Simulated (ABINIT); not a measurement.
# TlBr (Pm-3m): ε∞ against volume

The cell of TlBr (Pm-3m) is scaled evenly and the response computed anew at each volume, on one mesh.

The structure is cubic, space group Pm-3m (No. 221). The conventional cell has a = 3.980 Å, b = 3.980 Å, c = 3.980 Å, α = 90.00°, β = 90.00°, γ = 90.00°. Tl on site a has 8 Br at 3.45 Å as nearest neighbours. Around Br on site b lie 8 Tl at 3.45 Å.

Method: ABINIT 10.8.3, PBE, independent particles, k-mesh 8×8×8, Lorentzian half width 0.04 eV.

Launch of the response step: `optic optic.abi`. The series took 4.8 min in all, its band step included, on 4 threads of Intel(R) Xeon(R) Processor @ 2.70GHz, on a shared host.

```tsv
V/V₀	V (Å³, primitive cell)	ε∞
0.94	59.26	?
0.97	61.15	6.847
1.00	63.04	6.617
1.03	64.94	6.404
1.06	66.83	6.211
```

For small changes the quantity should be close to linear in ln V.

Working, on the rows shown:

| x = ln(V/V₀) | y = ε∞ |
| --- | --- |
| -0.0304592 | 6.847 |
| 0 | 6.617 |
| 0.0295588 | 6.404 |
| 0.0582689 | 6.211 |

Means: x̄ = 0.014342, ȳ = 6.5198. Σ(x − x̄)(y − ȳ) = -0.03138, Σ(x − x̄)² = 0.004374. Slope = -0.03138 / 0.004374 = -7.174; intercept = ȳ − slope · x̄ = 6.6226. The line misses the rows shown by at most 0.0066.

Q: Predict the last column of the withheld row from the fit.

A: At x = -0.061875 the line gives y = 7.0666. The run gave 7.114, so the extrapolation is off by 0.047, 5 % of the range in the table.

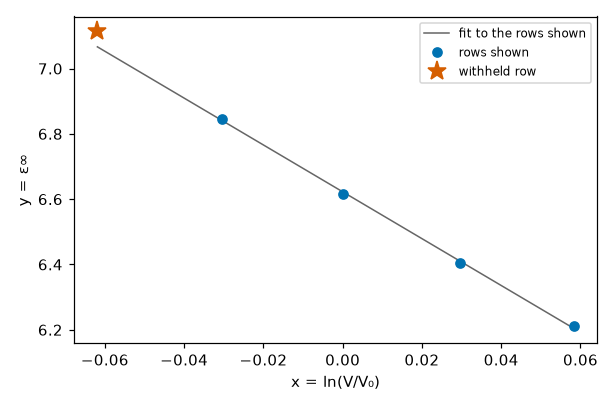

Between the rows on either side of x = 0 the slope is (6.404 − 6.847) / (0.029559 − (-0.030459)) = -7.381. So d ln ε∞/d ln V = -1.12 at V₀: ε∞ rises under slight compression. Fixed polarisabilities with Lorentz local fields (Clausius-Mossotti) would give −(ε − 1)(ε + 2)/3ε = -2.44, so the polarisability itself falls as the cell is compressed. Excitons are left out and so are local fields. The values come from a sum over the points of one k-mesh and carry its error, which grows as the direct gap shrinks. Spin-orbit coupling is left out.

[Logs are printed without paths, hosts, clocks, repeated set-up lines and the standing remarks that a program may print on its own settings, such as how far it seeks lower states.]
